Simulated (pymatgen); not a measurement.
# LiMg seen with X-rays and with neutrons

LiMg, monoclinic, space group C2/m (No. 12), a = 10.809 Å, b = 3.340 Å, c = 7.157 Å and β = 108.9° (computed by DFT). The two patterns below are simulations from the same structure, for Ag Kα radiation (0.5609 Å) and neutrons of 2.41 Å (without magnetic scattering). The axis d doesn’t depend on the wavelength, so lines of the same planes stand at the same place.

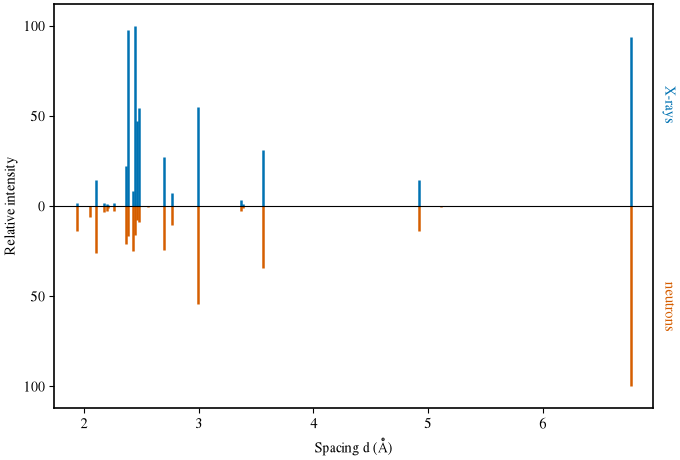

In the range that both cover, (112̄) (d = 2.442 Å) is the strongest line with X-rays and (001) (d = 6.770 Å) with neutrons. (112̄) goes from 100 % with X-rays to 16 % with neutrons. X-rays scatter from electrons, so Mg with 12 of them outweighs Li with 3, and the atoms' scattering falls off towards small d. Neutrons scatter from nuclei, without such a fall-off, and with scattering lengths that have nothing to do with the number of electrons: 5.4 fm for Mg and −1.9 fm for Li. The negative sign of Li means a phase opposite to that of the other nuclei. The X-ray pattern was computed with B factors of 1.0 to 1.3 Å², the neutron pattern with the atoms at rest. Both patterns are scaled to their strongest line in the range shown; lines under about 0.5 % are missing. Whether LiMg takes this structure at room conditions isn't tested here.

Wall times of the underlying runs (pymatgen, LiMg), all on 1 thread of Arm Neoverse N1, shared host:

| run | wall time |
| --- | --- |
| X-ray powder pattern | 2.3 s |
| neutron powder pattern | 2.2 s |
